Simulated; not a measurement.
Geometry relaxation, with input and output: EuGa (part 1 of 2)

System: EuGa (8 atoms in the cell).
Method: DFT PBEsol, scalar-relativistic, plane waves, PAW, spin-polarised.

The structure derives from an entry of the Crystallography Open Database. Figures and captions count atoms from 1; the log counts them from 0 in places.

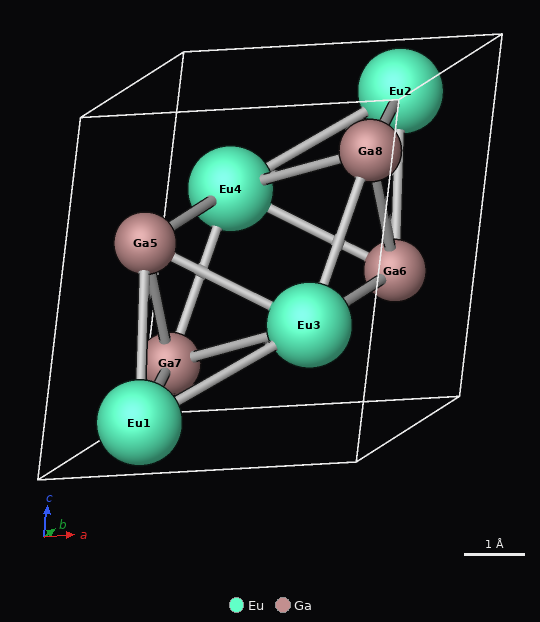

The input geometry (ball-and-stick view of the cell of the calculation, seen slightly off an axis; atoms are numbered from 1 in the order of the input). An atom can appear more than once, as a periodic image.

## Input file
```yaml
crystal:
  lattice:
    - [5.4186872113, 0.1165853321, -0.2115489086]
    - [0.6792583384, 6.2453563358, 0.068488534]
    - [0.9867335703, 2.4424760447, 5.7049865872]
  atoms:
    - { symbol: Eu, position: [0.2628911796, 0.1230677346, 0.1225845176], spin: 7.42 }
    - { symbol: Eu, position: [0.7371088204, 0.8769322654, 0.8774154824], spin: 7.42 }
    - { symbol: Eu, position: [0.7007761824, 0.3320349629, 0.332274047], spin: 7.35 }
    - { symbol: Eu, position: [0.2992238176, 0.6679650371, 0.667725953], spin: 7.35 }
    - { symbol: Ga, position: [0.1900019855, 0.2024988147, 0.6070436976] }
    - { symbol: Ga, position: [0.8099980145, 0.7975011853, 0.3929563024] }
    - { symbol: Ga, position: [0.190324557, 0.6071472093, 0.2023798244] }
    - { symbol: Ga, position: [0.809675443, 0.3928527907, 0.7976201756] }
basis:
  ecutwfc: 420
kpoints:
  mp_grid: { grid: [6, 6, 6] }
hamiltonian:
  xc: pbesol
scf:
  occupations: { method: gaussian, width: 0.05 }
  lower_state_search: "off"
output:
  forces: true
  stress: true
  eigenvalues: true
  populations: true
  hubbard: { sites: [{ species: Eu, l: f }] }
  write_density: true
  write_potential: true
  elf: true
  volumetric_format: npy
magnetization:
  spin_polarized: true
relax:
  adjacent_minimum: "off"
  f_tol: 0.005
  max_steps: 80
  cell: { stress_tol: 0.05 }
```

Machine: 8 threads of Arm Neoverse V1, 24 GiB of memory available, shared host.

Launched with:
```bash
dft run input.yaml --threads 8 --pin off --max-ram 14336MiB --backend cpu --events-out ev --progress --plain --runs-dir out
```

## Log
```
Eu: projections on atomic orbitals take those of the free atom [Kr 4d10] 4f7 5s2 5p6 5d0 6s2, of charge +0.00 (hamiltonian.pseudopotentials.projection_atoms); the dataset's partial waves leave at most 1.0e-3 of an orbital's norm unspanned inside its sphere
Engine: dft, aarch64-unknown-linux-gnu
Pseudopotentials: kind: paw
Pseudopotential: Eu, paw, valence charge 17, recommended cutoff 420 eV (normal), Eu.paw
Pseudopotential: Ga, paw, valence charge 13, recommended cutoff 420 eV (normal), Ga.paw
Functional definition: PBEsol
  exchange = pbesol_x
  correlation = pbesol_c
Crystal: 8 atoms, lattice volume = 192.668 Å³
Basis set: ecut = 420 eV, 3763 PW (Γ), exchange–correlation on 80×90×90 points (8 copies of the dense FFT grid, shifted against one another)
Bands: 90, of which v1, the nominal top of the filled ones, is band 60 counted from 1 (59 counted from 0)
Symmetry: 2 space group operations
Space group: P-1 (ITA 2), of the structure as read, at distance tolerance 5.8e-5 Å
Magnetic group: BNS 2.4 (UNI 4), of the structure as read, at distance tolerance 5.8e-5 Å
k-points: 112 of 216
Non-local potential: Eu, projectors of the file, l = 0: 3, l = 1: 2, l = 2: 2, l = 3: 3
Non-local potential: Ga, projectors of the file, l = 0: 2, l = 1: 2, l = 2: 3, l = 3: 1
PAW form: soft (Blöchl's): semilocal exchange-correlation on the pseudo side does not see the compensation charge
PAW frozen core: Eu, regenerated for the run's functional, and the local potential with it (the file was generated under x = pbe(κ = 0.804, μ = 0.2195149727645171), c = pbe(β = 0.06672455060314922))
PAW frozen core: Ga, regenerated for the run's functional, and the local potential with it (the file was generated under x = pbe(κ = 0.804, μ = 0.2195149727645171), c = pbe(β = 0.06672455060314922))
PAW one-centre angular grid: Eu, 590 points (default); XC on 64 Gauss nodes
PAW one-centre angular grid: Ga, 590 points (default); XC on 64 Gauss nodes
Initial density: superposition of atomic densities (chi_scale 0.1, normalization cell)
Starting moments: Σ|m| = 29.54 μB on 4 of 8 sites
Initial wavefunctions: pseudopotential atomic-orbital guess
Functional: x = pbesol(κ = 0.804, μ = 0.12345679012345678), c = pbesol(β = 0.046)
SCF iter   1: F=—  HF=-49626.109852 eV  |F-HF|=—  |Δ(HF+E_count)|=         —  Δρ=2.72e-1 (↑2.72e-1 ↓2.12e-1)  dr2=7.73e0  dr2_m=1.03e2  M=30.701 μB ∫|m|=30.743 μB  β_m=1.00  ethr=3.10e-3  ⟨swp⟩=6.0  Hψ=76138  notcnv=0  defer=63
preconditioner: auto → Kerker (q_TF=auto, 2.521 Å⁻¹)  [metal: Δε(μ)=0.000 eV  Ē_g=12.119 eV  σ=0.050 eV  W_gap=0.00  n_scr=58 (ndim 8)  ℏωp=28.3 eV  f_vac=0.000  D(μ)=7.38/eV (n_scr^D=62)]
spin=Collinear: Kerker preconditioning applied to the charge; magnetization (m = ρ↑ − ρ↓) channel mixes plain (no charge-response kernel on spin).
SCF iter   2: F=—  HF=-49602.669785 eV  |F-HF|=—  |Δ(HF+E_count)|=    2.34e1  Δρ=2.15e-2 (↑1.77e-2 ↓2.15e-2)  dr2=4.91e-1  dr2_m=5.35e-1  M=28.623 μB ∫|m|=28.766 μB  β_m=0.30  ethr=3.10e-3  ⟨swp⟩=3.4  Hψ=51608  notcnv=0  defer=2056
SCF iter   3: F=—  HF=-49617.913445 eV  |F-HF|=—  |Δ(HF+E_count)|=    1.52e1  Δρ=3.10e-2 (↑3.10e-2 ↓1.04e-2)  dr2=1.19e0  dr2_m=6.30e-1  M=28.804 μB ∫|m|=28.936 μB  β_m=1.00  ethr=4.10e-4  ⟨swp⟩=3.4  Hψ=42875  notcnv=0  defer=2145
SCF iter   4: F=—  HF=-49625.791046 eV  |F-HF|=—  |Δ(HF+E_count)|=    7.88e0  Δρ=5.92e-2 (↑5.92e-2 ↓6.36e-3)  dr2=6.44e0  dr2_m=1.65e0  M=26.952 μB ∫|m|=27.219 μB  β_m=0.30  ethr=4.10e-4  ⟨swp⟩=5.1  Hψ=56679  notcnv=0  defer=2194
SCF iter   5: F=—  HF=-49630.523777 eV  |F-HF|=—  |Δ(HF+E_count)|=    4.73e0  Δρ=5.15e-2 (↑5.15e-2 ↓7.02e-3)  dr2=5.47e0  dr2_m=1.21e0  M=26.925 μB ∫|m|=27.206 μB  β_m=0.30  ethr=4.10e-4  ⟨swp⟩=4.4  Hψ=54997  notcnv=0  defer=2184
SCF iter   6: F=—  HF=-49632.894922 eV  |F-HF|=—  |Δ(HF+E_count)|=    2.37e0  Δρ=3.36e-2 (↑3.36e-2 ↓4.78e-3)  dr2=1.56e0  dr2_m=5.91e-1  M=28.416 μB ∫|m|=28.589 μB  β_m=1.00  ethr=4.10e-4  ⟨swp⟩=5.2  Hψ=51192  notcnv=0  defer=2177
SCF iter   7: F=—  HF=-49633.765528 eV  |F-HF|=—  |Δ(HF+E_count)|=   8.71e-1  Δρ=1.33e-2 (↑1.33e-2 ↓3.48e-3)  dr2=3.93e-1  dr2_m=5.95e-2  M=28.094 μB ∫|m|=28.278 μB  β_m=1.00  ethr=4.10e-4  ⟨swp⟩=3.5  Hψ=39717  notcnv=0  defer=2244
SCF iter   8: F=—  HF=-49634.340627 eV  |F-HF|=—  |Δ(HF+E_count)|=   5.75e-1  Δρ=4.83e-3 (↑4.83e-3 ↓2.04e-3)  dr2=4.77e-2  dr2_m=1.42e-2  M=27.730 μB ∫|m|=27.956 μB  β_m=0.30  ethr=3.28e-4  ⟨swp⟩=3.9  Hψ=36272  notcnv=0  defer=2259
Mixer restart at iter 8: flushing history
spin-set hold released at iteration 8 (site moments contracting): the magnetisation degrees of freedom join the quasi-Newton model from the next iteration; the mixer history was flushed
SCF iter   9: F=—  HF=-49634.559651 eV  |F-HF|=—  |Δ(HF+E_count)|=   2.19e-1  Δρ=8.86e-3 (↑8.86e-3 ↓1.81e-3)  dr2=1.66e-1  dr2_m=3.81e-2  M=27.722 μB ∫|m|=27.954 μB  β_m=0.43  ethr=3.97e-5  ⟨swp⟩=4.4  Hψ=44953  notcnv=0  defer=2245
SCF iter  10: F=—  HF=-49634.735913 eV  |F-HF|=—  |Δ(HF+E_count)|=   1.76e-1  Δρ=2.29e-2 (↑2.29e-2 ↓1.67e-3)  dr2=1.08e0  dr2_m=2.39e-1  M=27.540 μB ∫|m|=27.797 μB  β_m=0.18  ethr=3.97e-5  ⟨swp⟩=4.4  Hψ=51376  notcnv=0  defer=2360  recentre
SCF iter  11: F=—  HF=-49634.697558 eV  |F-HF|=—  |Δ(HF+E_count)|=   3.84e-2  Δρ=3.61e-3 (↑3.61e-3 ↓1.31e-3)  dr2=3.52e-2  dr2_m=3.75e-3  M=27.804 μB ∫|m|=28.033 μB  β_m=0.22  ethr=3.97e-5  ⟨swp⟩=4.3  Hψ=50541  notcnv=0  defer=2268
SCF iter  12: F=—  HF=-49634.764211 eV  |F-HF|=—  |Δ(HF+E_count)|=   6.67e-2  Δρ=1.52e-3 (↑1.52e-3 ↓8.27e-4)  dr2=8.04e-3  dr2_m=6.58e-4  M=27.731 μB ∫|m|=27.977 μB  β_m=0.50  ethr=2.93e-5  ⟨swp⟩=2.8  Hψ=33294  notcnv=0  defer=2265
SCF iter  13: F=—  HF=-49634.764084 eV  |F-HF|=—  |Δ(HF+E_count)|=   1.27e-4  Δρ=1.95e-3 (↑1.95e-3 ↓4.68e-4)  dr2=4.32e-3  dr2_m=2.45e-3  M=27.642 μB ∫|m|=27.902 μB  β_m=0.75  ethr=6.70e-6  ⟨swp⟩=2.6  Hψ=25458  notcnv=0  defer=2265
SCF iter  14: F=—  HF=-49634.764216 eV  |F-HF|=—  |Δ(HF+E_count)|=   1.33e-4  Δρ=1.50e-3 (↑1.50e-3 ↓2.48e-4)  dr2=3.28e-3  dr2_m=1.24e-3  M=27.645 μB ∫|m|=27.909 μB  β_m=0.88  ethr=3.60e-6  ⟨swp⟩=1.0  Hψ=17973  notcnv=0  defer=2265
SCF iter  15: F=—  HF=-49634.764148 eV  |F-HF|=—  |Δ(HF+E_count)|=   6.82e-5  Δρ=1.16e-3 (↑1.16e-3 ↓1.27e-4)  dr2=2.26e-3  dr2_m=6.43e-4  M=27.649 μB ∫|m|=27.914 μB  β_m=0.94  ethr=2.73e-6  ⟨swp⟩=1.0  Hψ=17915  notcnv=0  defer=2265
SCF iter  16: F=—  HF=-49634.764049 eV  |F-HF|=—  |Δ(HF+E_count)|=   9.94e-5  Δρ=6.76e-4 (↑6.76e-4 ↓6.53e-5)  dr2=8.93e-4  dr2_m=2.01e-4  M=27.657 μB ∫|m|=27.922 μB  β_m=0.73  ethr=1.89e-6  ⟨swp⟩=1.0  Hψ=17941  notcnv=0  defer=2265
SCF iter  17: F=—  HF=-49634.763969 eV  |F-HF|=—  |Δ(HF+E_count)|=   7.94e-5  Δρ=3.06e-5 (↑3.06e-5 ↓1.13e-5)  dr2=3.50e-6  dr2_m=4.70e-7  M=27.672 μB ∫|m|=27.935 μB  β_m=0.86  ethr=7.44e-7  ⟨swp⟩=1.2  Hψ=18020  notcnv=0  defer=2265
SCF iter  18: F=—  HF=-49634.763922 eV  |F-HF|=—  |Δ(HF+E_count)|=   4.75e-5  Δρ=1.24e-5 (↑1.24e-5 ↓4.57e-6)  dr2=3.86e-7  dr2_m=5.74e-8  M=27.673 μB ∫|m|=27.936 μB  β_m=0.93  ethr=2.92e-9  ⟨swp⟩=2.1  Hψ=28806  notcnv=0  defer=2266
SCF iter  19: F=—  HF=-49634.763922 eV  |F-HF|=—  |Δ(HF+E_count)|=   2.49e-8  Δρ=1.79e-5 (↑1.79e-5 ↓1.09e-6)  dr2=6.92e-7  dr2_m=1.43e-7  M=27.673 μB ∫|m|=27.936 μB  β_m=0.67  ethr=3.22e-10  ⟨swp⟩=2.1  Hψ=28581  notcnv=0  defer=2266
iter 20 did not close the SCF: its close was put off until two iterations running show no level that it waits for move by more than its bar (scf_convergence_deferred on its scf_iter line)
SCF iter  20: F=-49634.763922 eV  HF=-49634.763922 eV  |F-HF|=7.36e-8  |Δ(HF+E_count)|=   3.48e-8  Δρ=5.95e-6 (↑5.95e-6 ↓8.63e-7)  dr2=7.60e-8  dr2_m=1.60e-8  M=27.673 μB ∫|m|=27.936 μB  β_m=0.83  ethr=8.33e-11  ⟨swp⟩=16.4  Hψ=156187  notcnv=0
iter 21 did not close the SCF: its close was put off until two iterations running show no level that it waits for move by more than its bar (scf_convergence_deferred on its scf_iter line)
SCF iter  21: F=-49634.763922 eV  HF=-49634.763922 eV  |F-HF|=1.48e-8  |Δ(HF+E_count)|=   4.36e-9  Δρ=2.45e-6 (↑2.45e-6 ↓2.47e-7)  dr2=1.38e-8  dr2_m=2.64e-9  M=27.673 μB ∫|m|=27.936 μB  β_m=0.72  ethr=6.33e-11  ⟨swp⟩=7.0  Hψ=111286  notcnv=0
SCF iter  22: F=-49634.763922 eV  HF=-49634.763922 eV  |F-HF|=1.67e-10  |Δ(HF+E_count)|=  8.51e-10  Δρ=2.72e-7 (↑2.72e-7 ↓6.96e-8)  dr2=1.92e-10  dr2_m=3.12e-11  M=27.673 μB ∫|m|=27.936 μB  ethr=1.15e-11  ⟨swp⟩=6.0  Hψ=104164  notcnv=0
SCF 1 converged in 22 iterations: F = -49634.763922 eV  dr2 = 1.92e-10
  greatest PAW one-centre occupation: 1.001 electrons in one spin orbital (limit 2), on the Eu atom at site 1 (counted from 0), in its partial waves of l = 0
relax step   1: F+E_penalty+E_count = -49634.76392173 eV  Δ(F+E_penalty+E_count) = +0.000e0 eV  max|allowed force component| = 3.689e-3 eV/Å  Δτ_max = 0.0000 Å  P = -0.025 GPa  Ω = 192.668 Å³  (22 SCF iters, dr2 threshold 1.00e-7 eV, accepted)
Initial density: handed on by an earlier stage of this run
Starting moments: Σ|m| = 29.54 μB on 4 of 8 sites; this step starts from the density that it was given
Initial wavefunctions: pseudopotential atomic-orbital guess (no wavefunctions were taken with the density)
iter 1 solved again at ethr=3.46e-8 eV; its pass at ethr=3.10e-3 eV (dr2=4.15e-5 eV) is discarded
SCF iter   1: F=—  HF=-49634.763965 eV  |F-HF|=—  |Δ(HF+E_count)|=         —  Δρ=8.17e-7 (↑8.17e-7 ↓1.49e-7)  dr2=1.12e-9  dr2_m=3.53e-10  M=27.673 μB ∫|m|=27.936 μB  β_m=0.30  ethr=3.46e-8  ⟨swp⟩=4.3  Hψ=146755  notcnv=0
eigensolver tolerance schedule: the retry pair's looser diagonalisation over-reported the residual by 37143.61 of it (diagonalisation noise at 0.71 of the residual, at the tolerance the schedule requests for it); recorded, not acted on — ethr = c·dr2/N_el stays at c = 1.0e-1
preconditioner: auto → Kerker (q_TF=auto, 2.521 Å⁻¹)  [metal: Δε(μ)=0.001 eV  Ē_g=13.269 eV  σ=0.050 eV  W_gap=0.01  n_scr=58 (ndim 8)  ℏωp=28.3 eV  f_vac=0.000  D(μ)=8.83/eV (n_scr^D=74)]
spin=Collinear: Kerker preconditioning applied to the charge; magnetization (m = ρ↑ − ρ↓) channel mixes plain (no charge-response kernel on spin).
SCF iter   2: F=—  HF=-49634.763922 eV  |F-HF|=—  |Δ(HF+E_count)|=   4.32e-5  Δρ=1.46e-6 (↑1.46e-6 ↓1.27e-7)  dr2=3.56e-9  dr2_m=9.97e-10  M=27.673 μB ∫|m|=27.936 μB  β_m=0.30  ethr=1.00e-12  ⟨swp⟩=4.1  Hψ=56110  notcnv=0
SCF iter   3: F=—  HF=-49634.763922 eV  |F-HF|=—  |Δ(HF+E_count)|=  3.49e-10  Δρ=3.29e-7 (↑3.29e-7 ↓6.27e-8)  dr2=2.04e-10  dr2_m=5.48e-11  M=27.673 μB ∫|m|=27.936 μB  β_m=0.40  ethr=1.00e-12  ⟨swp⟩=1.5  Hψ=23155  notcnv=0
SCF iter   4: F=—  HF=-49634.763922 eV  |F-HF|=—  |Δ(HF+E_count)|=  1.46e-11  Δρ=2.77e-7 (↑2.77e-7 ↓4.93e-8)  dr2=1.85e-10  dr2_m=3.42e-11  M=27.673 μB ∫|m|=27.936 μB  β_m=0.30  ethr=1.00e-12  ⟨swp⟩=1.0  Hψ=20160  notcnv=0
SCF iter   5: F=—  HF=-49634.763922 eV  |F-HF|=—  |Δ(HF+E_count)|=  7.28e-12  Δρ=2.11e-7 (↑2.11e-7 ↓4.19e-8)  dr2=1.02e-10  dr2_m=1.77e-11  M=27.673 μB ∫|m|=27.936 μB  β_m=0.34  ethr=1.00e-12  ⟨swp⟩=1.0  Hψ=20160  notcnv=0
SCF iter   6: F=-49634.763922 eV  HF=-49634.763922 eV  |F-HF|=2.18e-11  |Δ(HF+E_count)|=  7.28e-12  Δρ=5.21e-8 (↑5.21e-8 ↓1.47e-8)  dr2=7.20e-12  dr2_m=1.21e-12  M=27.673 μB ∫|m|=27.936 μB  ethr=1.00e-12  ⟨swp⟩=7.1  Hψ=84248  notcnv=0
SCF 2 converged in 6 iterations: F = -49634.763922 eV  dr2 = 7.20e-12
relax step   2: F+E_penalty+E_count = -49634.76392173 eV  Δ(F+E_penalty+E_count) = -1.164e-10 eV  max|allowed force component| = 3.689e-3 eV/Å  Δτ_max = 0.0000 Å  P = -0.025 GPa  Ω = 192.668 Å³  stress off target by 4.51e-2 GPa  SCF on the basis re-selected at this cell (its energy is not comparable with the rows above)  (6 SCF iters)
```

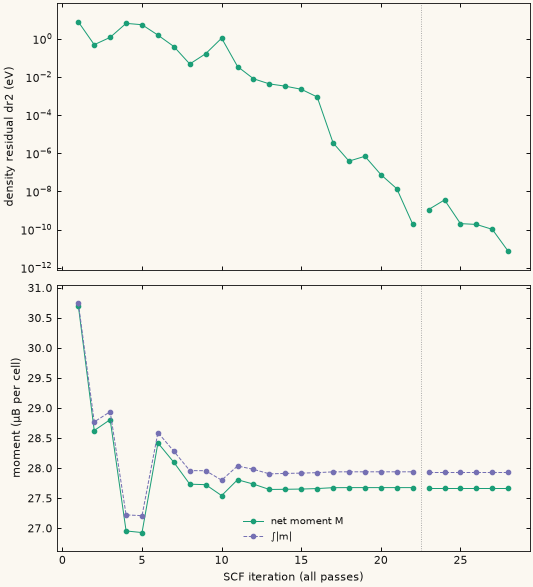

Convergence of the self-consistent field: density residual dr2 and magnetic moment against the SCF iteration. The dotted lines part the SCF passes of the relaxation: geometry steps, rejected trials and re-solves on a re-selected basis. The passes take 22 and 6 iterations. The net moment goes from 30.7 to 27.7 μB per cell.

```
basis re-selected at this cell: Δ(F+E_penalty+E_count) = -1.164e-10 eV, ΔP = -0.000 GPa vs the last step (what re-selecting the basis moved, of the pressure what is left beyond the Pulay correction that the steps carried, after the strain that the cell walked since its last selection, with what the two solves' SCF thresholds leave and, on support functions, any second-order correction that the steps lacked; it is no measure of the basis error at this ecutwfc). This SCF's stress stands 4.51e-2 GPa from its target on what of the cell is left free (relax.cell.stress_tol is 5.00e-2 GPa) and its largest allowed force component is 3.69e-3 eV/Å (relax.f_tol is 5.00e-3 eV/Å): within both
SCF converged after 6 iterations
Magnetization: 27.6726 μB (73.8363 up, 46.1637 down)
Absolute magnetization: 27.9214 μB (∫|ρ↑−ρ↓|, with the PAW one-centre terms)
Spin contamination: 0.1995 ħ² per cell (⟨S²⟩ above its minimum at these occupations)
Per-site moments (μB) at R_I (Å): [(6.742652199391318, 1.2943247777464948), (6.742652199391319, 1.2943247777464948), (6.6841289527158745, 1.2712164350761566), (6.684128952715872, 1.271216435076157), (-0.020526198437934476, 1.0933965415775335), (-0.02052619843793418, 1.0933965415775335), (-0.020676567791660674, 1.0933965415775335), (-0.02067656779165921, 1.0933965415775335)]
Free energy (F): -49634.763922 eV
Harris-Foulkes:  -49634.763922 eV  (|F-HF|=2.18e-11)
Internal energy: -49634.752880 eV  (E = F + TS)
E sigma→0 (E₀):  -49634.758401 eV
Entropy (-TS):   -0.011042 eV (-1.380 meV/atom)
Fermi energy:    11.754694 eV
--- Per-component energies (eV) ---
  E_band       = -6.722269
  E_kinetic    = 1893.340609
  E_local      = -14469.667232  (includes V_loc(G=0)·N_el)
  E_nonlocal   = 3559.723742
  E_hartree    = 6280.938884
  E_xc         = -991.573585
  E_vxc        = -1059.219374  (∫ρ·V_xc dr)
  E_paw        = -32915.738003  (= ΣΔE_a)
  E_vpaw       = -2492.777104  (= ΣTr[D̂ρ^β])
  E_aug_tail   = -0.000466  (compensation charges beyond the density's cutoff)
  E_ewald      = -12997.576063
  E_core_change = 5.799236  (= ΣΔE_core)
  E_smearing   = -0.011042  (= −TS)
  E_closure    = 0.000000  (closes the sum)
  Σ components = -49634.763922   (vs F -49634.763922, Δ=0.00e0)
```

The PBEsol cell relaxation behind this (8 atoms in its input) took 2.8 min (wall time) on 8 threads of Arm Neoverse V1. The machine was shared, so the time is rough. The program was a development build.
